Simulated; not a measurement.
# Valence band of MoTe₂ at several photon energies

MoTe₂, hexagonal, space group P6₃/mmc (No. 194), a = 3.518 Å and c = 13.974 Å. Computed with PBEsol (a plane-wave cutoff of 420 eV and 12 × 12 × 2 k-points); the density of states was taken on 12 × 12 × 4 k-points. Each shell's density of states is weighted with its atomic cross section and broadened (Gaussian of 0.15 eV, Lorentzian of 0.1 eV growing by 0.03 eV per eV of depth).

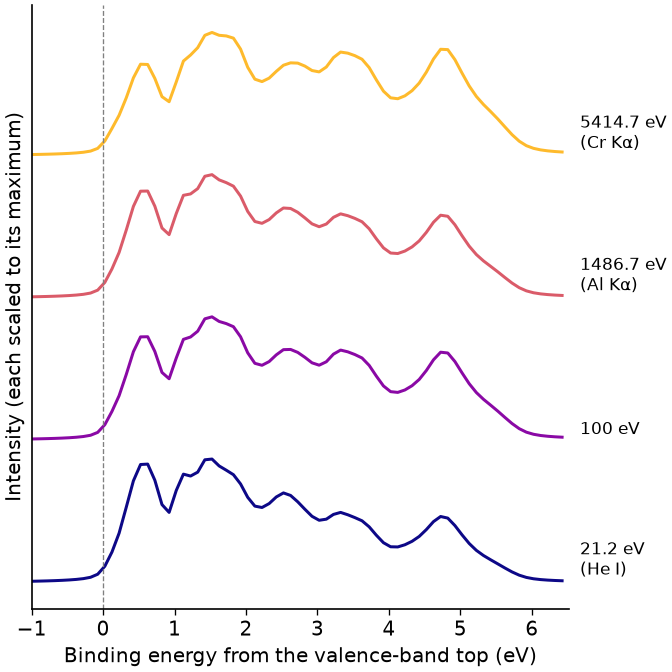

Shares of the plotted intensity:

| photon energy | Te 5p (%) | Mo 4d (%) | Te 5s (%) |
| --- | --- | --- | --- |
| 21.2 eV (He I) | 29 | 71 | 0 |
| 100 eV | 53 | 38 | 6 |
| 1486.7 eV (Al Kα) | 50 | 45 | 4 |
| 5414.7 eV (Cr Kα) | 76 | 15 | 8 |

Te 5p gives 29 % of the plotted intensity at 21.2 eV and 76 % at 5414.7 eV. Another strong line lies outside the plot: Te 5s at 10.8 eV (with 100, 1486.7 and 5414.7 eV photons).

Measured spectra hold satellites and a background too, and their peaks are shifted by self-energy effects. The run has no spin–orbit coupling, which matters for Te.

The run (SCF and DOS, PBEsol, Te2Mo, 6 atoms, k-mesh 12×12×2, cutoff 420 eV, dense mesh 12×12×4) took 17 s on 4 threads of Intel Xeon at 2.70GHz, shared host.
